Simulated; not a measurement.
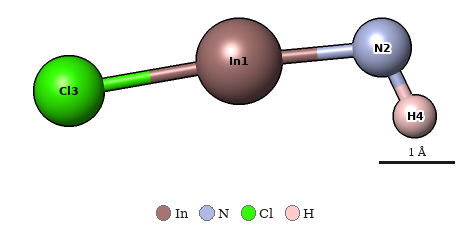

Fig. 1: The starting structure (ball-and-stick view, seen on its broad side; atoms are numbered from 1 in the order of the input). Sticks mark near contacts.

InNHCl: geometry relaxation

- system: InNHCl
- method: RKS PBE0-D4/def2-TZVP

Figures and captions count atoms from 1; the log counts them from 0 in places.

**Input**
```yaml
crystal:
  periodic: [false, false, false]
  atoms:
    - {symbol: In, position_ang: [-1.164149, 0.087981, 0.340259]}
    - {symbol: N, position_ang: [-0.380733, -1.318648, 1.397863]}
    - {symbol: Cl, position_ang: [-2.260320, 1.752028, -0.846449]}
    - {symbol: H, position_ang: [-1.081665, -1.714250, 2.028907]}
basis:
  gaussian: {orbitals: def2-TZVP}
hamiltonian: {xc: pbe0, dispersion: d4}
relax: {f_tol: 0.005, max_steps: 200}
```

Hardware: 4 threads of Arm Neoverse V1, 23 GiB of memory available, shared host.

Launched with:
```bash
dft run in.yaml --threads 4 --pin off --events-out ev --progress --plain --max-ram 9574MiB
```

**Log**
```
Functional definition: PBE0
  name "PBE0"
  cite "Adamo & Barone, J. Chem. Phys. 110, 6158 (1999) doi:10.1063/1.478522"
  cite "Perdew, Burke & Ernzerhof, Phys. Rev. Lett. 77, 3865 (1996) doi:10.1103/PhysRevLett.77.3865"
  parent pbe
  parameter a = 0.25
  parameter kappa = 0.804
  parameter beta = 0.06672455060314922
  exchange = (1 - a)*pbe_x(kappa = kappa, mu = beta*pi^2/3) + a*exact_x
  correlation = pbe_c(beta = beta)
948 factors; their error is unknown
mean field evaluation 1: about -19183.6649 eV, gradient 7.8e1 eV
mean field evaluation 2: about -19056.3318 eV, gradient 1.7e2 eV
mean field evaluation 4: about -19196.1141 eV, gradient 2.3e1 eV
mean field evaluation 8: about -19197.3181 eV, gradient 1.3e-1 eV
mean field evaluation 16: about -19197.4013 eV, gradient 2.8e-3 eV
mean field -19197.40127051 eV, -705.4914842252 hartree, gradient 1.9e-5 eV, S^2 0.000000; 0 other end points of the search recorded, 0 dependent functions left out
the calculation of the forces begins
reference -19197.40130787 eV, -705.4914855981 hartree; 23, 23 occupied and 101, 101 virtual orbitals, 948 factors
relax step   1: F+E_penalty+E_count = -19197.46880583 eV  Δ(F+E_penalty+E_count) = +0.000e0 eV  max|allowed force component| = 6.510e-1 eV/Å  Δτ_max = 0.0000 Å  (31 SCF iters, accepted)
these checks for a lower state are left out or cut short: starts, cluster_reference, orbital_swaps, neighbouring_geometries, increment
948 factors; their error is unknown
mean field -19197.50939661 eV, -705.4954577862 hartree, gradient 1.0e-5 eV, S^2 0.000000; 0 other end points of the search recorded, 0 dependent functions left out
the calculation of the forces begins
reference -19197.50943378 eV, -705.4954591523 hartree; 23, 23 occupied and 101, 101 virtual orbitals, 948 factors
relax step   2: F+E_penalty+E_count = -19197.57695371 eV  Δ(F+E_penalty+E_count) = -1.081e-1 eV  max|allowed force component| = 2.511e-1 eV/Å  Δτ_max = 0.1652 Å  (32 SCF iters, accepted)
these checks for a lower state are left out or cut short: starts, cluster_reference, orbital_swaps, neighbouring_geometries, increment
948 factors; their error is unknown
mean field evaluation 32: about -19197.5203 eV, gradient 2.5e-3 eV
mean field -19197.52026281 eV, -705.4958571118 hartree, gradient 6.8e-6 eV, S^2 0.000000; 0 other end points of the search recorded, 0 dependent functions left out
the calculation of the forces begins
reference -19197.52029987 eV, -705.4958584735 hartree; 23, 23 occupied and 101, 101 virtual orbitals, 948 factors
relax step   3: F+E_penalty+E_count = -19197.58807276 eV  Δ(F+E_penalty+E_count) = -1.112e-2 eV  max|allowed force component| = 1.996e-1 eV/Å  Δτ_max = 0.0419 Å  (33 SCF iters, accepted)
these checks for a lower state are left out or cut short: starts, cluster_reference, orbital_swaps, neighbouring_geometries, increment
948 factors; their error is unknown
mean field -19197.52428750 eV, -705.4960050162 hartree, gradient 6.8e-6 eV, S^2 0.000000; 0 other end points of the search recorded, 0 dependent functions left out
the calculation of the forces begins
reference -19197.52432439 eV, -705.4960063719 hartree; 23, 23 occupied and 101, 101 virtual orbitals, 948 factors
relax step   4: F+E_penalty+E_count = -19197.59231677 eV  Δ(F+E_penalty+E_count) = -4.244e-3 eV  max|allowed force component| = 1.608e-1 eV/Å  Δτ_max = 0.0418 Å  (33 SCF iters, accepted)
these checks for a lower state are left out or cut short: starts, cluster_reference, orbital_swaps, neighbouring_geometries, increment
948 factors; their error is unknown
mean field -19197.52484216 eV, -705.4960253998 hartree, gradient 7.4e-6 eV, S^2 0.000000; 0 other end points of the search recorded, 0 dependent functions left out
the calculation of the forces begins
reference -19197.52487904 eV, -705.4960267548 hartree; 23, 23 occupied and 101, 101 virtual orbitals, 948 factors
relax step   5: F+E_penalty+E_count = -19197.59290346 eV  Δ(F+E_penalty+E_count) = -5.867e-4 eV  max|allowed force component| = 7.354e-2 eV/Å  Δτ_max = 0.0050 Å  (35 SCF iters, accepted)
these checks for a lower state are left out or cut short: starts, cluster_reference, orbital_swaps, neighbouring_geometries, increment
948 factors; their error is unknown
mean field -19197.52499327 eV, -705.4960309528 hartree, gradient 7.4e-6 eV, S^2 0.000000; 0 other end points of the search recorded, 0 dependent functions left out
the calculation of the forces begins
reference -19197.52503014 eV, -705.4960323079 hartree; 23, 23 occupied and 101, 101 virtual orbitals, 948 factors
relax step   6: F+E_penalty+E_count = -19197.59306604 eV  Δ(F+E_penalty+E_count) = -1.626e-4 eV  max|allowed force component| = 9.115e-3 eV/Å  Δτ_max = 0.0020 Å  (36 SCF iters, accepted)
these checks for a lower state are left out or cut short: starts, cluster_reference, orbital_swaps, neighbouring_geometries, increment
948 factors; their error is unknown
mean field -19197.52499646 eV, -705.4960310702 hartree, gradient 7.4e-6 eV, S^2 0.000000; 0 other end points of the search recorded, 0 dependent functions left out
the calculation of the forces begins
reference -19197.52503333 eV, -705.4960324249 hartree; 23, 23 occupied and 101, 101 virtual orbitals, 948 factors
relax step   7: F+E_penalty+E_count = -19197.59307212 eV  Δ(F+E_penalty+E_count) = -6.084e-6 eV  max|allowed force component| = 2.191e-3 eV/Å  Δτ_max = 0.0019 Å  (36 SCF iters, accepted)
948 factors; their error is unknown
mean field evaluation 64: about -19197.4388 eV, gradient 7.8e-5 eV
```

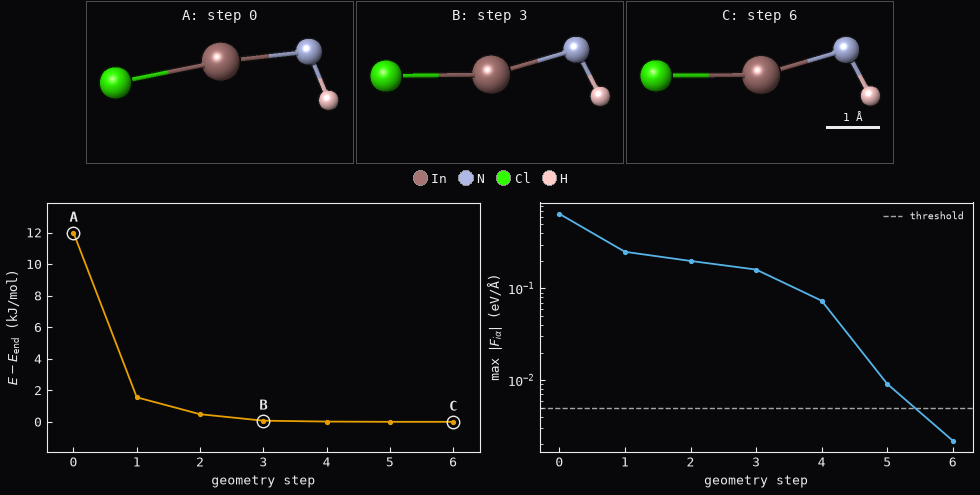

Fig. 2: Frames of the relaxation (ball-and-stick view, seen at a tilt) above the curves, on which the letters mark them (the first geometry is step 0 here and step 1 in the log).

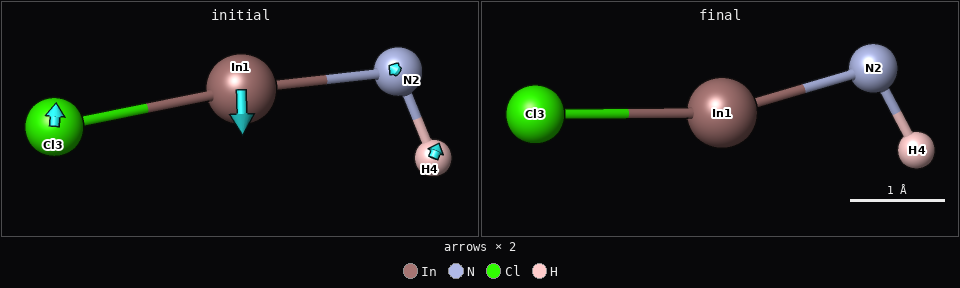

Fig. 3: Before (left) and after (right) the relaxation, at one scale (ball-and-stick view, seen at a tilt). The teal arrows give the displacements, magnified 2 times. Over 6 geometry steps the energy falls by 12.0 kJ/mol. The largest force component goes from 0.65 to 0.0022 eV/Å. The atom that moves furthest after the best rigid fit is In1 (0.25 Å). Largest moves by element: In 0.25 Å, Cl 0.13 Å, H 0.09 Å, N 0.07 Å. Among the contacts that change: In1–Cl3 2.319 → 2.286 Å, In1–N2 1.926 → 1.906 Å. Among the angles that change: N2–In1–Cl3 175.6° → 166.0°, In1–N2–H4 110.0° → 107.2°. (Atoms are counted from 1 in the order of the input.)

```
mean field -19197.52499646 eV, -705.4960310702 hartree, gradient 7.4e-6 eV, S^2 0.000000; 1 other end points of the search recorded, 0 dependent functions left out
the calculation of the forces begins
reference -19197.52503333 eV, -705.4960324249 hartree; 23, 23 occupied and 101, 101 virtual orbitals, 948 factors
Total energy: -19197.59310899 eV, -705.4985341594 hartree
Atom 0 at    -1.390732     0.060900     0.449231 Å, force     0.001141    -0.002191     0.001664 eV/Å
Atom 1 at    -0.367381    -1.271821     1.348258 Å, force    -0.000631     0.001492    -0.001190 eV/Å
Atom 2 at    -2.135986     1.753760    -0.893666 Å, force    -0.000165     0.000546    -0.000455 eV/Å
Atom 3 at    -0.992768    -1.735728     2.016757 Å, force    -0.000345     0.000153    -0.000018 eV/Å
Dipole moment:    -0.390280     0.134932     0.012821 e Å
```

**Trajectory as extended XYZ (Å, eV, eV/Å), 7 frames, from step=1 to step=7**
```
4
Properties=species:S:1:pos:R:3:forces:R:3 step=1 energy=-19197.46881
In   -1.1641    0.0880    0.3403   -0.6510  -0.2627   0.4883
N    -0.3807   -1.3186    1.3979    0.6358   0.2669  -0.4848
Cl   -2.2603    1.7520   -0.8464    0.4048  -0.2314   0.0728
H    -1.0817   -1.7143    2.0289   -0.3897   0.2272  -0.0763
4
Properties=species:S:1:pos:R:3:forces:R:3 step=2 energy=-19197.57695
In   -1.3036    0.0551    0.4225   -0.0294   0.0379  -0.0241
N    -0.3384   -1.3051    1.3697   -0.0792   0.2511  -0.2111
Cl   -2.1866    1.7432   -0.8650    0.1126  -0.1181   0.0711
H    -1.0583   -1.6861    1.9934   -0.0040  -0.1709   0.1641
4
Properties=species:S:1:pos:R:3:forces:R:3 step=3 energy=-19197.58807
In   -1.3439    0.0595    0.4332    0.0481  -0.0782   0.0576
N    -0.3483   -1.2894    1.3582   -0.1996   0.1012  -0.0243
Cl   -2.1632    1.7462   -0.8765    0.0277  -0.0030  -0.0075
H    -1.0314   -1.7093    2.0057    0.1239  -0.0200  -0.0259
4
Properties=species:S:1:pos:R:3:forces:R:3 step=4 energy=-19197.59232
In   -1.3836    0.0613    0.4463    0.0159  -0.0244   0.0174
N    -0.3624   -1.2740    1.3485   -0.1608  -0.0700   0.1250
Cl   -2.1407    1.7533   -0.8915    0.0024   0.0016  -0.0023
H    -1.0002   -1.7335    2.0173    0.1425   0.0929  -0.1401
4
Properties=species:S:1:pos:R:3:forces:R:3 step=5 energy=-19197.59290
In   -1.3882    0.0610    0.4482    0.0026  -0.0038   0.0026
N    -0.3654   -1.2724    1.3480   -0.0735  -0.0443   0.0689
Cl   -2.1377    1.7536   -0.8929    0.0008   0.0001  -0.0004
H    -0.9956   -1.7351    2.0172    0.0701   0.0480  -0.0712
4
Properties=species:S:1:pos:R:3:forces:R:3 step=6 energy=-19197.59307
In   -1.3889    0.0608    0.4486   -0.0073   0.0052  -0.0023
N    -0.3673   -1.2721    1.3485    0.0091  -0.0011  -0.0022
Cl   -2.1369    1.7535   -0.8931    0.0021  -0.0011   0.0003
H    -0.9937   -1.7351    2.0165   -0.0039  -0.0030   0.0043
4
Properties=species:S:1:pos:R:3:forces:R:3 step=7 energy=-19197.59307
In   -1.3907    0.0609    0.4492    0.0011  -0.0022   0.0017
N    -0.3674   -1.2718    1.3483   -0.0006   0.0015  -0.0012
Cl   -2.1360    1.7538   -0.8937   -0.0002   0.0005  -0.0005
H    -0.9928   -1.7357    2.0168   -0.0003   0.0002   0.0000
```

**Summary**

```json
{"quantity": "outcome", "value": "converged"}
{"quantity": "total energy", "value": "−19197.5931 eV"}
{"quantity": "mean-field energy", "value": "−19197.5250 eV"}
{"quantity": "dispersion energy", "value": "−0.0681 eV"}
{"quantity": "SCF solution under orbital rotations", "value": "stable"}
{"quantity": "largest force (length of the vector) at the end", "value": "0.003 eV/Å"}
{"quantity": "dipole moment", "value": "1.98 D"}
{"quantity": "wall time", "value": "9.5 s (CPU time 34 s)"}
{"quantity": "peak memory", "value": "0.44 GiB"}
```
